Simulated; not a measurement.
# Neighbours in KNbF₆, shell by shell

KNbF₆, tetragonal, space group P4₂/mcm (No. 132), with a = 5.143 Å and c = 9.283 Å. This is the relaxed structure, by LDA.

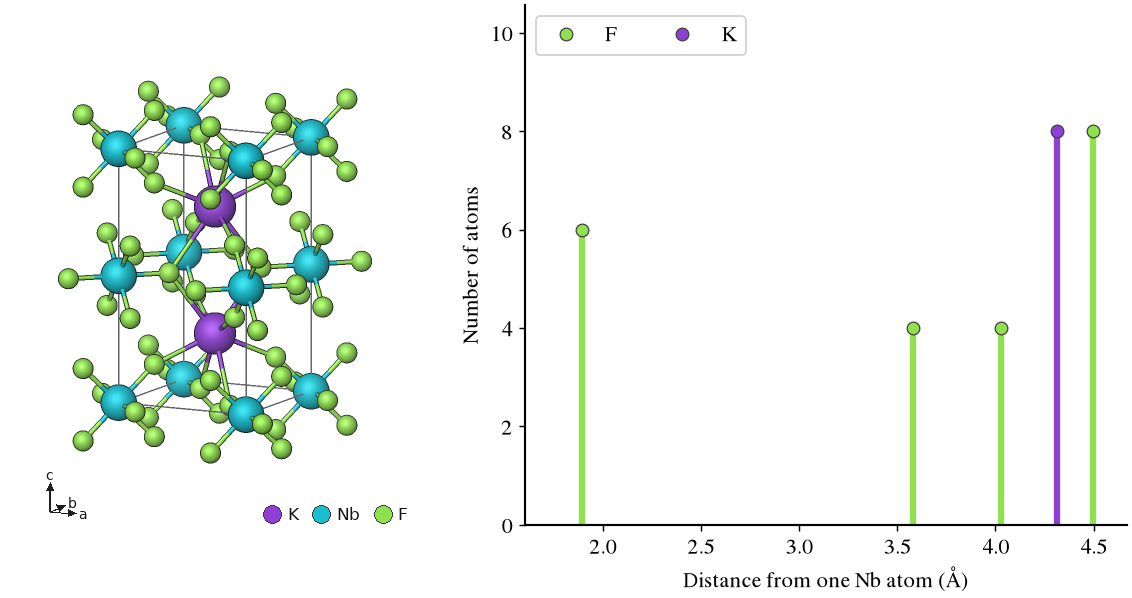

Counting outward from one Nb, the atoms come in shells: 6 F at 1.89 Å, 4 F at 3.58 Å, 4 F at 4.03 Å and 8 K at 4.31 Å. A pair distribution function has its peaks at these distances, each broadened by the atoms' motion.

| distance (Å) | element | atoms |
| --- | --- | --- |
| 1.891 | F | 6 |
| 3.579 | F | 4 |
| 4.030 | F | 4 |
| 4.314 | K | 8 |
| 4.499 | F | 8 |

The run says nothing on whether this crystal structure is the stable one.

Measured cost: 1.8 min on 1 thread of Arm Neoverse V1, shared host (cell relaxation, LDA, KNbF6, 16 atoms, k-mesh 5×5×3, cutoff 420 eV).
